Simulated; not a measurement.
# Heat capacity of Sr from its phonons

Strontium (Sr) in the cubic space group Fm3̄m; a = 6.020 Å. The phonons behind the curve were computed with PBE by linear response on a 4 × 4 × 4 mesh of wavevectors (a plane-wave cutoff of 762 eV and 12 × 12 × 12 k-points).

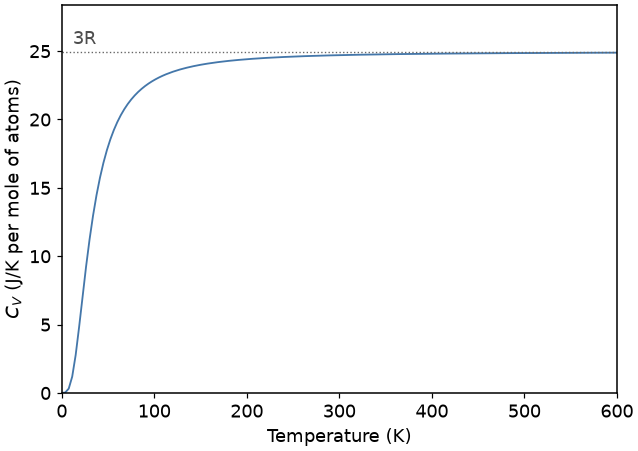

At 300 K the heat capacity is 24.7 J/K per mole of atoms, 99 % of the classical 3R = 24.9. It passes half of the classical value at 33 K. The highest phonon frequency is 101 cm⁻¹, which corresponds to 145 K: far below that temperature the stiffest modes are hardly excited. The calculation is harmonic and at constant volume, so a measured heat capacity at constant pressure lies somewhat higher at high temperature.

Run time: 68 s on 4 threads of Arm Neoverse V2, shared host (DFPT phonons, PBE, Sr, 1 atom, k-mesh 12×12×12, cutoff 761.9 eV, q-mesh 4×4×4).
